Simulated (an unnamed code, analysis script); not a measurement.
# Energy of CrB₂ against its magnetic moment

CrB₂ (space group P6/mmm, No. 191), a = 2.970 Å and c = 3.070 Å. The total spin moment was held at a series of values (the cell holds 3 atoms), computed with PBE in the unnamed code (a plane-wave cutoff of 420 eV and 15 × 15 × 13 k-points). The second plot shows the slope dE/dM, which is the magnetic field needed to hold each moment. Energies count from the state without a moment.

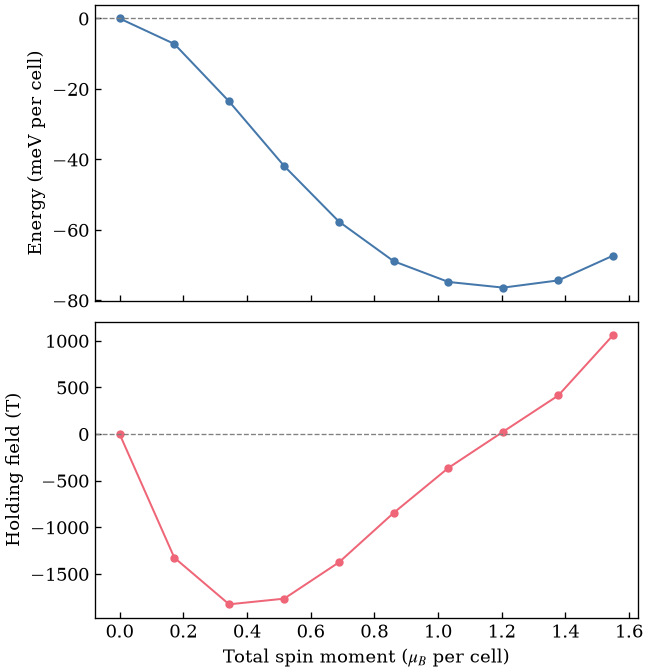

The energy falls as soon as a moment forms, so the state without spin is unstable, as by Stoner's criterion. A run with a free moment settles at 1.19 μB per cell, where the slope vanishes. The lowest point of the curve is 76.4 meV below the state without spin. Holding 1.55 μB would take about 1100 T. Antiferromagnetic orders need runs of their own, so this doesn't tell whether one of them lies lower.

Measured cost of this study's runs, whether or not they are used above (unnamed code, CrB2, 3 atoms, k-mesh 15×15×13, cutoff 420 eV), on shared hosts:

| run | level | hardware | runs | wall time |
| --- | --- | --- | --- | --- |
| SCF, from a saved state | PBE, spin-polarised | 2 threads of Arm Neoverse V2 | 1 | 3.9 s |
| SCF | PBE | 1 thread of Arm Neoverse V2 | 2 | 2.2 s each |
| SCF | PBE, spin-polarised | 1 thread of Arm Neoverse V2 | 13 | 8.5 to 11 s each |

Each time is that of one step. Some steps read the files of earlier runs, which need not all be listed here.
